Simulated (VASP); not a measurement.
```
Sr
1.0
     4.57721    0.00000    0.00000
     0.00000    4.57721    0.00000
     0.00000    0.00000    4.57721
Sr
2
Direct
  0.00000 0.00000 0.00000
  0.50000 0.50000 0.50000
```

Space group Im-3m.

Theory: VASP, VASP Kohn-Sham DFT of a periodic cell, LDA, VASP PAW LDA potentials, recommended.

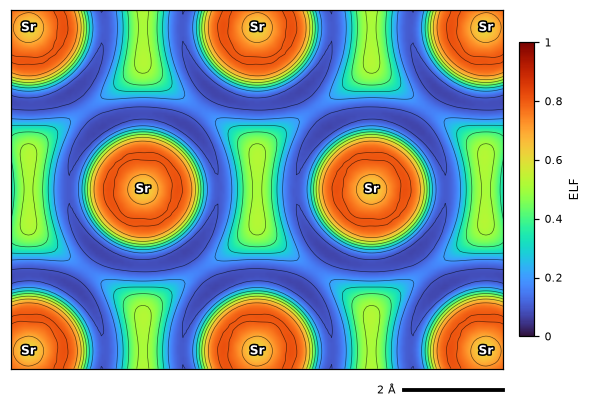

Sr. Electron localisation function on the (101̄) plane of the conventional cell.

Core electrons are frozen (PAW), and the valence fields are smoothed inside the atomic spheres.

Interpret the plot.

Answer. Atoms in the plane: Sr.
Sr–Sr (3.96 Å): the ELF is about 0.15 at the midpoint: no localised pair shows between them.
The features right at Sr lie inside the PAW spheres, where the map follows smoothed inner orbitals and isn't to be read closely.

Run time: the LDA single point behind this took 12 s (wall time) on one MPI rank of Intel Xeon Platinum 8488C (Sapphire Rapids). Command: `mpirun -np 1 vasp_std > vasp.out`. The host was shared, so the time is rough.
